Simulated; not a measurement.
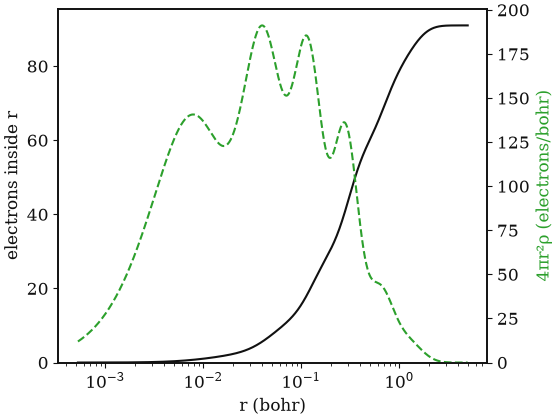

System: Cm⁵⁺ (Z = 96, 91 electrons), configuration [Xe] 4f14 5d10 5f6 6s2 6p5 (high spin). The calculation used the in-house radial solver at this level: scalar-relativistic Kohn-Sham, PBE, spin-polarised, spherical densities, finite nucleus.

The plot shows the number of electrons inside radius r (solid) and the radial density 4πr²ρ (dashed).

**Read the plot.**

The count levels off at 91 electrons. Half of them lie within 0.315 bohr, 90 % within 1.16 bohr and 99 % within 2.14 bohr. The radial density has minima at 0.0161, 0.0701 and 0.195 bohr, where the count stands at 1.8, 10.8 and 30.1; these part the shells that the density resolves.

Run time: the run behind this took 0.35 s on one thread (processor not recorded).
